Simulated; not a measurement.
# TaC (Fm-3m) under biaxial strain in the (001) plane

Aim: how do the optical modes of TaC (Fm-3m) shift and split under this strain?

Method: DFT LDA, scalar-relativistic, plane waves, PAW; PAW set soft_1.

The database entry behind the starting cell differs from later determinations by our own check (0.1 to 0.3 % short, probably kX units), so it need not match the best structure at ambient conditions.

### Step 1. Starting point

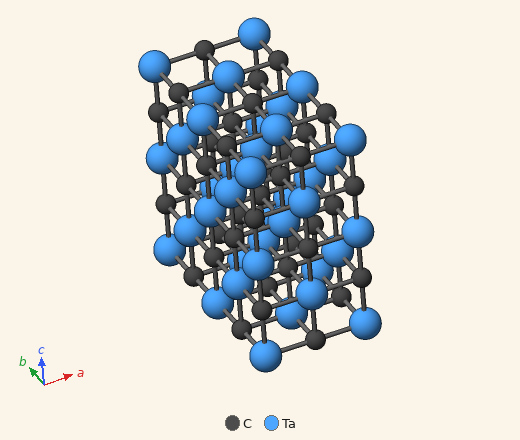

Start, viewed from a free direction; carbon dark grey, tantalum blue. 1×2×2 cells are drawn. This picture shows the conventional cell, with its axes. Some periodic images of atoms are drawn too.

### Step 2. Bringing the structure to rest

Harmonic phonons are second derivatives at a point where the forces vanish, and they are wanted at zero stress, so atoms and cell are relaxed first.

The input, input.yaml:

```yaml
crystal:
  lattice:
    - [0.0, 2.223, 2.223]
    - [2.223, 0.0, 2.223]
    - [2.223, 2.223, 0.0]
  atoms:
    - { symbol: C, position: [0.5, 0.5, 0.5] }
    - { symbol: Ta, position: [0.0, 0.0, 0.0] }
kpoints:
  mp_grid: { grid: [16, 16, 16] }
hamiltonian:
  xc: lda
  pseudopotentials: { kind: paw, paw: { folder: soft_1 }, xc_functional: pbe }
scf:
  occupations: { method: gaussian, width: 0.1 }
output:
  forces: true
  stress: true
  eigenvalues: true
relax:
  adjacent_minimum: "off"
  f_tol: 0.005
  max_steps: 80
  cell: { stress_tol: 0.05 }
```

Launch:

```
$ dft run input.yaml --threads 4 --pin off --max-ram 10240MiB --backend cpu --events-out ev --progress --plain --runs-dir out
```

Numbers of over 12 decimals in the logs are rounded to 6 here.

The program printed:

```text
Engine: dft, x86_64-unknown-linux-gnu
Pseudopotentials: kind: paw
Pseudopotential: C, paw, valence charge 4, recommended cutoff 420 eV (normal), soft_1/C.paw
Pseudopotential: Ta, paw, valence charge 13, recommended cutoff 420 eV (normal), soft_1/Ta.paw
Functional definition: SPW92
  exchange = slater_x
  correlation = pw_c
Crystal: 2 atoms, lattice volume = 21.971 Å³
Basis set: ecut = 420 eV, 411 PW (Γ)
Bands: 13, of which v1, the nominal top of the filled ones, is band 9 counted from 1 (8 counted from 0)
Symmetry: 48 space group operations
Space group: Fm-3m (ITA 225), of the structure as read, at distance tolerance 2.8e-5 Å
k-points: 145 of 4096
Non-local potential: C, projectors of the file, l = 0: 2, l = 1: 2, l = 2: 1
Non-local potential: Ta, projectors of the file, l = 0: 3, l = 1: 2, l = 2: 2, l = 3: 1
PAW form: soft (Blöchl's): semilocal exchange-correlation on the pseudo side does not see the compensation charge
PAW frozen core: C, regenerated for the run's functional, and the local potential with it (the file was generated under x = pbe(κ = 0.804, μ = 0.219515), c = pbe(β = 0.066725))
PAW frozen core: Ta, regenerated for the run's functional, and the local potential with it (the file was generated under x = pbe(κ = 0.804, μ = 0.219515), c = pbe(β = 0.066725))
PAW one-centre angular grid: C, 110 points (default); XC on 64 Gauss nodes
PAW one-centre angular grid: Ta, 590 points (default); XC on 64 Gauss nodes
Initial density: superposition of atomic densities (chi_scale 0.1, normalization cell, long waves kept (reshape's long-wave potential 0.00 eV rms))
Initial wavefunctions: pseudopotential atomic-orbital guess
Functional: x = slater, c = lda
SCF iter   1: F=—  HF=-9928.614658 eV  |F-HF|=—  |Δ(HF+E_count)|=         —  Δρ=1.06e-1  dr2=3.48e0  ethr=3.10e-3  ⟨swp⟩=5.0  Hψ=9003  notcnv=0
preconditioner: auto → none  [metal: Δε(μ)=0.023 eV  Ē_g=11.019 eV  σ=0.100 eV  W_gap=0.13  n_scr=8 (ndim 8)  ℏωp=23.8 eV  f_vac=0.000  D(μ)=0.82/eV (n_scr^D=8)  sad-step TF]
SCF iter   2: F=—  HF=-9928.159799 eV  |F-HF|=—  |Δ(HF+E_count)|=   4.55e-1  Δρ=7.30e-2  dr2=1.67e0  ethr=3.10e-3  ⟨swp⟩=2.0  Hψ=3402  notcnv=0  defer=52
SCF iter   3: F=—  HF=-9927.723934 eV  |F-HF|=—  |Δ(HF+E_count)|=   4.36e-1  Δρ=4.95e-3  dr2=4.51e-3  ethr=3.10e-3  ⟨swp⟩=2.1  Hψ=3095  notcnv=0  defer=52
SCF iter   4: F=—  HF=-9927.724084 eV  |F-HF|=—  |Δ(HF+E_count)|=   1.50e-4  Δρ=7.45e-4  dr2=3.96e-5  ethr=2.65e-5  ⟨swp⟩=1.7  Hψ=3500  notcnv=0  defer=51
SCF iter   5: F=—  HF=-9927.724154 eV  |F-HF|=—  |Δ(HF+E_count)|=   7.03e-5  Δρ=1.13e-4  dr2=2.02e-6  ethr=2.33e-7  ⟨swp⟩=2.2  Hψ=3079  notcnv=0  defer=51
SCF iter   6: F=—  HF=-9927.724154 eV  |F-HF|=—  |Δ(HF+E_count)|=   8.31e-7  Δρ=4.88e-5  dr2=3.69e-7  ethr=1.19e-8  ⟨swp⟩=2.0  Hψ=3079  notcnv=0  defer=51
SCF iter   7: F=-9927.724153 eV  HF=-9927.724153 eV  |F-HF|=2.32e-8  |Δ(HF+E_count)|=   1.77e-7  Δρ=1.36e-5  dr2=2.93e-8  ethr=5.88e-10  ⟨swp⟩=6.1  Hψ=7782  notcnv=0
SCF 1 converged in 7 iterations: F = -9927.724153 eV  dr2 = 2.93e-8
  greatest PAW one-centre occupation: 0.999 electrons in one spin orbital (limit 2), on the Ta atom at site 1 (counted from 0), in its partial waves of l = 0
relax step   1: F+E_penalty+E_count = -9927.72415346 eV  Δ(F+E_penalty+E_count) = +0.000e0 eV  max|allowed force component| = 6.541e-30 eV/Å  Δτ_max = 0.0000 Å  P = -7.480 GPa  Ω = 21.971 Å³  (7 SCF iters, dr2 threshold 1.00e-7 eV, accepted)
Crystal: 2 atoms, lattice volume = 21.224 Å³
Initial density: handed on by an earlier stage of this run
Initial wavefunctions: those handed on with the density
iter 1 solved again at ethr=7.51e-5 eV; its pass at ethr=3.10e-3 eV (dr2=1.28e-2 eV) is discarded
SCF iter   1: F=—  HF=-9927.735722 eV  |F-HF|=—  |Δ(HF+E_count)|=         —  Δρ=7.02e-3  dr2=1.25e-2  ethr=7.51e-5  ⟨swp⟩=1.0  Hψ=11679  notcnv=0
preconditioner: auto → none  [metal: Δε(μ)=0.043 eV  Ē_g=10.647 eV  σ=0.100 eV  W_gap=0.24  n_scr=8 (ndim 8)  ℏωp=24.2 eV  f_vac=0.000  D(μ)=0.32/eV (n_scr^D=0)]
SCF iter   2: F=—  HF=-9927.732654 eV  |F-HF|=—  |Δ(HF+E_count)|=   3.07e-3  Δρ=2.24e-3  dr2=1.38e-3  ethr=7.38e-5  ⟨swp⟩=2.0  Hψ=2200  notcnv=0
SCF iter   3: F=—  HF=-9927.732283 eV  |F-HF|=—  |Δ(HF+E_count)|=   3.71e-4  Δρ=3.03e-4  dr2=1.52e-5  ethr=8.10e-6  ⟨swp⟩=2.0  Hψ=2241  notcnv=0
SCF iter   4: F=—  HF=-9927.732278 eV  |F-HF|=—  |Δ(HF+E_count)|=   5.28e-6  Δρ=3.66e-5  dr2=1.62e-7  ethr=8.96e-8  ⟨swp⟩=2.1  Hψ=2325  notcnv=0
iter 5 did not close the SCF: its close was put off for the readings that it lacked (scf_convergence_deferred on its scf_iter line)
SCF iter   5: F=-9927.732278 eV  HF=-9927.732278 eV  |F-HF|=2.18e-10  |Δ(HF+E_count)|=   1.09e-9  Δρ=3.34e-6  dr2=1.09e-9  ethr=9.52e-10  ⟨swp⟩=2.3  Hψ=2591  notcnv=0
SCF iter   6: F=-9927.732278 eV  HF=-9927.732278 eV  |F-HF|=2.18e-11  |Δ(HF+E_count)|=  2.06e-10  Δρ=3.98e-7  dr2=3.47e-11  ethr=6.40e-12  ⟨swp⟩=1.5  Hψ=5341  notcnv=0
SCF 2 converged in 6 iterations: F = -9927.732278 eV  dr2 = 3.47e-11
relax step   2: F+E_penalty+E_count = -9927.73227780 eV  Δ(F+E_penalty+E_count) = -8.124e-3 eV  max|allowed force component| = 1.722e-29 eV/Å  Δτ_max = 0.0000 Å  P = +4.789 GPa  Ω = 21.224 Å³  energy of the carried Pulay correction = +1.001e-3 eV  (6 SCF iters, dr2 threshold 2.00e-7 eV, accepted)
Crystal: 2 atoms, lattice volume = 21.509 Å³
iter 1 solved again at ethr=1.21e-5 eV; its pass at ethr=3.10e-3 eV (dr2=2.05e-3 eV) is discarded
SCF iter   1: F=—  HF=-9927.736509 eV  |F-HF|=—  |Δ(HF+E_count)|=         —  Δρ=2.77e-3  dr2=2.00e-3  ethr=1.21e-5  ⟨swp⟩=1.0  Hψ=10467  notcnv=0
preconditioner: auto → none  [metal: Δε(μ)=0.046 eV  Ē_g=10.485 eV  σ=0.100 eV  W_gap=0.25  n_scr=8 (ndim 8)  ℏωp=24.0 eV  f_vac=0.000  D(μ)=0.33/eV (n_scr^D=0)]
SCF iter   2: F=—  HF=-9927.736023 eV  |F-HF|=—  |Δ(HF+E_count)|=   4.86e-4  Δρ=8.90e-4  dr2=2.23e-4  ethr=1.18e-5  ⟨swp⟩=2.0  Hψ=2204  notcnv=0
SCF iter   3: F=—  HF=-9927.735964 eV  |F-HF|=—  |Δ(HF+E_count)|=   5.96e-5  Δρ=1.19e-4  dr2=2.33e-6  ethr=1.31e-6  ⟨swp⟩=2.0  Hψ=2249  notcnv=0
SCF iter   4: F=—  HF=-9927.735965 eV  |F-HF|=—  |Δ(HF+E_count)|=   1.12e-6  Δρ=1.51e-5  dr2=3.06e-8  ethr=1.37e-8  ⟨swp⟩=2.1  Hψ=2376  notcnv=0
iter 5 did not close the SCF: its close was put off for the readings that it lacked (scf_convergence_deferred on its scf_iter line)
SCF iter   5: F=-9927.735965 eV  HF=-9927.735965 eV  |F-HF|=2.00e-11  |Δ(HF+E_count)|=  5.02e-10  Δρ=1.35e-6  dr2=1.61e-10  ethr=1.80e-10  ⟨swp⟩=2.3  Hψ=2602  notcnv=0
SCF iter   6: F=-9927.735965 eV  HF=-9927.735965 eV  |F-HF|=1.09e-11  |Δ(HF+E_count)|=  5.46e-11  Δρ=1.41e-7  dr2=4.50e-12  ethr=1.00e-12  ⟨swp⟩=1.0  Hψ=5248  notcnv=0
SCF 3 converged in 6 iterations: F = -9927.735965 eV  dr2 = 4.50e-12
relax step   3: F+E_penalty+E_count = -9927.73596484 eV  Δ(F+E_penalty+E_count) = -3.687e-3 eV  max|allowed force component| = 2.630e-30 eV/Å  Δτ_max = 0.0000 Å  P = -0.160 GPa  Ω = 21.509 Å³  energy of the carried Pulay correction = +6.146e-4 eV  (6 SCF iters, dr2 threshold 2.00e-7 eV, accepted)
[...]
relax step   4: F+E_penalty+E_count = -9927.73598216 eV  Δ(F+E_penalty+E_count) = -1.733e-5 eV  max|allowed force component| = 2.843e-30 eV/Å  Δτ_max = 0.0000 Å  P = -0.003 GPa  Ω = 21.500 Å³  energy of the carried Pulay correction = +6.272e-4 eV  (6 SCF iters, dr2 threshold 6.39e-8 eV, accepted)
Initial wavefunctions: pseudopotential atomic-orbital guess (no wavefunctions were taken with the density)
iter 1 solved again at ethr=3.39e-8 eV; its pass at ethr=3.10e-3 eV (dr2=5.76e-6 eV) is discarded
SCF iter   1: F=—  HF=-9927.735420 eV  |F-HF|=—  |Δ(HF+E_count)|=         —  Δρ=6.44e-5  dr2=1.33e-7  ethr=3.39e-8  ⟨swp⟩=3.0  Hψ=14390  notcnv=0
preconditioner: auto → none  [metal: Δε(μ)=0.045 eV  Ē_g=10.499 eV  σ=0.100 eV  W_gap=0.25  n_scr=8 (ndim 8)  ℏωp=24.0 eV  f_vac=0.000  D(μ)=0.33/eV (n_scr^D=0)]
SCF iter   2: F=—  HF=-9927.735419 eV  |F-HF|=—  |Δ(HF+E_count)|=   1.24e-6  Δρ=3.14e-5  dr2=2.43e-8  ethr=7.83e-10  ⟨swp⟩=2.2  Hψ=2696  notcnv=0
SCF iter   3: F=—  HF=-9927.735419 eV  |F-HF|=—  |Δ(HF+E_count)|=   2.33e-8  Δρ=2.85e-6  dr2=1.99e-10  ethr=1.43e-10  ⟨swp⟩=2.0  Hψ=2952  notcnv=0
iter 4 did not close the SCF: its close was put off for the readings that it lacked (scf_convergence_deferred on its scf_iter line)
SCF iter   4: F=-9927.735419 eV  HF=-9927.735419 eV  |F-HF|=0.00e0  |Δ(HF+E_count)|=  2.55e-10  Δρ=1.25e-7  dr2=1.01e-12  ethr=1.17e-12  ⟨swp⟩=1.5  Hψ=2178  notcnv=0
iter 5 did not close the SCF: its close was put off for the readings that it lacked (scf_convergence_deferred on its scf_iter line)
SCF iter   5: F=-9927.735419 eV  HF=-9927.735419 eV  |F-HF|=0.00e0  |Δ(HF+E_count)|=  1.82e-12  Δρ=2.19e-8  dr2=3.57e-14  ethr=1.00e-12  ⟨swp⟩=1.0  Hψ=1885  notcnv=0
iter 6 did not close the SCF: its close was put off for the readings that it lacked (scf_convergence_deferred on its scf_iter line)
SCF iter   6: F=-9927.735419 eV  HF=-9927.735419 eV  |F-HF|=1.82e-12  |Δ(HF+E_count)|=  1.82e-12  Δρ=1.88e-9  dr2=6.16e-16  ethr=1.00e-12  ⟨swp⟩=1.0  Hψ=1885  notcnv=0
iter 7 did not close the SCF: its close was put off for the readings that it lacked (scf_convergence_deferred on its scf_iter line)
SCF iter   7: F=-9927.735419 eV  HF=-9927.735419 eV  |F-HF|=1.82e-12  |Δ(HF+E_count)|=  3.64e-12  Δρ=2.64e-10  dr2=9.91e-18  ethr=1.00e-12  ⟨swp⟩=1.0  Hψ=1885  notcnv=0
SCF iter   8: F=-9927.735419 eV  HF=-9927.735419 eV  |F-HF|=1.82e-12  |Δ(HF+E_count)|=    0.00e0  Δρ=3.97e-11  dr2=7.93e-20  ethr=1.00e-12  ⟨swp⟩=1.8  Hψ=4730  notcnv=0
SCF 5 converged in 8 iterations: F = -9927.735419 eV  dr2 = 7.93e-20
relax step   5: F+E_penalty+E_count = -9927.73541858 eV  Δ(F+E_penalty+E_count) = +5.636e-4 eV  max|allowed force component| = 2.169e-30 eV/Å  Δτ_max = 0.0000 Å  P = -0.038 GPa  Ω = 21.500 Å³  stress off target by 3.80e-2 GPa  SCF on the basis re-selected at this cell (its energy is not comparable with the rows above)  (8 SCF iters)
basis re-selected at this cell: Δ(F+E_penalty+E_count) = +5.636e-4 eV, ΔP = -0.035 GPa vs the last step (what re-selecting the basis moved, of the pressure what is left beyond the Pulay correction that the steps carried, after the strain that the cell walked since its last selection, with what the two solves' SCF thresholds leave and, on support functions, any second-order correction that the steps lacked; it is no m [...]
SCF converged after 8 iterations
Free energy (F): -9927.735419 eV
Harris-Foulkes:  -9927.735419 eV  (|F-HF|=1.82e-12)
Internal energy: -9927.733780 eV  (E = F + TS)
E sigma→0 (E₀):  -9927.734599 eV
Entropy (-TS):   -0.001639 eV (-0.819 meV/atom)
Fermi energy:    20.118850 eV
--- Per-component energies (eV) ---
  E_band       = -61.156701
  E_kinetic    = 482.742130
  E_local      = -535.250276  (includes V_loc(G=0)·N_el)
  E_nonlocal   = 18.793724
  E_hartree    = 191.595367
  E_xc         = -367.240457
  E_vxc        = -294.441614  (∫ρ·V_xc dr)
  E_paw        = -8150.312961  (= ΣΔE_a)
  E_vpaw       = -116.191521  (= ΣTr[D̂ρ^β])
  E_aug_tail   = 0.000121  (compensation charges beyond the density's cutoff)
  E_ewald      = -1568.383258
  E_core_change = 0.321830  (= ΣΔE_core)
  E_smearing   = -0.001639  (= −TS)
  E_closure    = 0.000000  (closes the sum)
  Σ components = -9927.735419   (vs F -9927.735419, Δ=0.00e0)
--- Forces (eV/Å), atoms counted from 1 ---
  atom   1  C      0.00000000    -0.00000000    -0.00000000
  atom   2  Ta    -0.00000000     0.00000000     0.00000000
  max |Σ_I F_I| component: 3.55e-30 eV/Å
--- Stress (GPa, compression-positive) ---
       -0.038027      -0.000000      -0.000000
       -0.000000      -0.038027      -0.000000
       -0.000000      -0.000000      -0.038027
  P = ⅓ Tr σ = -0.0380 GPa (-0.380 kbar)
--- Band table (eV; the first three rows and the last of 145) ---
  k-point 0: bands = [... 5 lower, 18.7500, 18.7500, 18.7500, 19.6812, 19.6812, 19.6812, 20.8319, 20.8319]
  k-point 1: bands = [... 5 lower, 18.1603, 18.5112, 18.5112, 19.2818, 19.2818, 20.0436, 21.6960, 21.6960]
  k-point 2: bands = [... 5 lower, 17.1332, 17.6359, 17.6359, 19.4418, 19.4418, 20.4758, 23.0784, 23.0784]
  k-point 144: bands = [... 5 lower, 14.7698, 15.1497, 15.1497, 21.8134, 21.8134, 24.4092, 25.3255, 26.9056]
--- Relaxed structure (4 steps of the walk, 4 accepted, 1 SCFs on fresh bases) ---
  F+E_penalty+E_count = -9927.73541858 eV   max|allowed force component| = 2.169e-30 eV/Å   (the final SCF, on the basis selected at the relaxed cell)
  cell:  # Å, volume = 21.5001 Å³
    - [0, 2.207005, 2.207005]
    - [2.207005, 0, 2.207005]
    - [2.207005, 2.207005, 0]
  atoms:
    - { symbol: C, position: [0.5, 0.5, 0.5] }
    - { symbol: Ta, position: [0, 0, 0] }
```

The job ended after 5.1 s (4 threads of Intel Xeon at 2.70GHz, shared host; peak memory 0.38 GiB).

Relaxation path:

| step | energy less that of the first step (eV) | largest force component (eV/Å) | pressure (GPa) | volume (Å³) |
| --- | --- | --- | --- | --- |
| 1 | 0.0000 | 0.0000 | -7.48 | 21.97 |
| 2 | -0.0081 | 0.0000 | 4.79 | 21.22 |
| 3 | -0.0118 | 0.0000 | -0.16 | 21.51 |
| 4 | -0.0118 | 0.0000 | 0.00 | 21.50 |
| 5* | -0.0113 | 0.0000 | -0.04 | 21.50 |

Relaxation steps marked * repeat the geometry before them on a plane-wave basis chosen anew for their cell, so energy and pressure can jump there.

The run keeps the 48 symmetry operations that it works with, so distortions that break them were not tested.

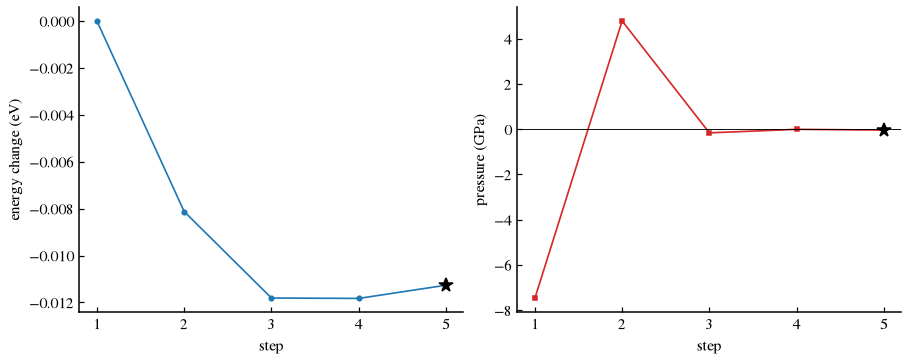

Energy and pressure along the relaxation. Stars mark steps on a basis chosen anew.

| conventional cell, symmetrised | before | after | change |
| --- | --- | --- | --- |
| a (Å) | 4.446 | 4.414 | -0.7 % |
| b (Å) | 4.446 | 4.414 | -0.7 % |
| c (Å) | 4.446 | 4.414 | -0.7 % |
| volume (Å³/atom) | 10.99 | 10.75 | -2.1 % |

The relaxed structure:

```cif
data_structure
_symmetry_space_group_name_H-M 'P 1'
_symmetry_Int_Tables_number 1
_cell_length_a 3.1212
_cell_length_b 3.1212
_cell_length_c 3.1212
_cell_angle_alpha 60.000
_cell_angle_beta 60.000
_cell_angle_gamma 60.000
_cell_volume 21.50
loop_
_atom_site_label
_atom_site_type_symbol
_atom_site_fract_x
_atom_site_fract_y
_atom_site_fract_z
_atom_site_occupancy
C1 C 0.50000 0.50000 0.50000 1
Ta2 Ta 0.00000 0.00000 0.00000 1
```

Numbers from this step:

```
pressure          : -0.03803 GPa
volume per atom   : 10.75 Å³
gap on the k-mesh : 0 eV
```

In this step the volume went from 10.99 to 10.75 Å³/atom.

### Step 3. Tight relaxation

Phonons need small forces and stress, so the relaxation is finished with tight tolerances on 16×16×16 k points.

input.yaml, the sections that differ from step 2:

```yaml
crystal:
  lattice:
    - [0.0, 2.2070045029, 2.2070045029]
    - [2.2070045029, 0.0, 2.2070045029]
    - [2.2070045029, 2.2070045029, 0.0]
  atoms:
    - { symbol: C, position: [0.5, 0.5, 0.5] }
    - { symbol: Ta, position: [0.0, 0.0, 0.0] }
scf:
  occupations: { method: methfessel_paxton, width: 0.2 }
relax:
  adjacent_minimum: "off"
  f_tol: 0.001
  max_steps: 60
  cell: { stress_tol: 0.01 }
# kpoints, hamiltonian, output: as in step 2
```

The program printed:

```text
[...]
Crystal: 2 atoms, lattice volume = 21.500 Å³
Basis set: ecut = 420 eV, 411 PW (Γ)
Bands: 13, of which v1, the nominal top of the filled ones, is band 9 counted from 1 (8 counted from 0)
Symmetry: 48 space group operations
[...]
k-points: 145 of 4096
[...]
k-point 144: bands = [... 5 lower, 14.7728, 15.1528, 15.1528, 21.8173, 21.8173, 24.4136, 25.3304, 26.9110]
--- Relaxed structure (3 steps of the walk, 3 accepted, 1 SCFs on fresh bases) ---
[...]
cell:  # Å, volume = 21.4965 Å³
    - [0, 2.206884, 2.206884]
    - [2.206884, 0, 2.206884]
    - [2.206884, 2.206884, 0]
  atoms:
    - { symbol: C, position: [0.5, 0.5, 0.5] }
    - { symbol: Ta, position: [0, 0, 0] }
[key lines of the parts left out:]
SCF converged after 3 iterations
Free energy (F): -9927.733795 eV
Fermi energy:    20.123755 eV
P = ⅓ Tr σ = 0.0001 GPa (0.001 kbar)
```

It took 3.5 s on 4 threads; peak memory 0.38 GiB; 11 s of CPU time.

Little changed from the start: no atom moved by 0.005 Å and no cell edge by 0.1 %.

This step gave:

```yaml
pressure: 1.19e-4 GPa
```

The forces vanish by symmetry and the pressure is 0.000 GPa, within the tolerances set. The cell now holds 10.75 Å³/atom.

(Continued in part 2 of 2.)

[Logs are printed without paths, hosts, clocks, repeated set-up lines and the standing remarks that a program may print on its own settings, such as how far it seeks lower states.]

[Hosts, paths, dates, database ids (printed as entryN), source tags and the programs' standing remarks are cut or masked in the printed files.]
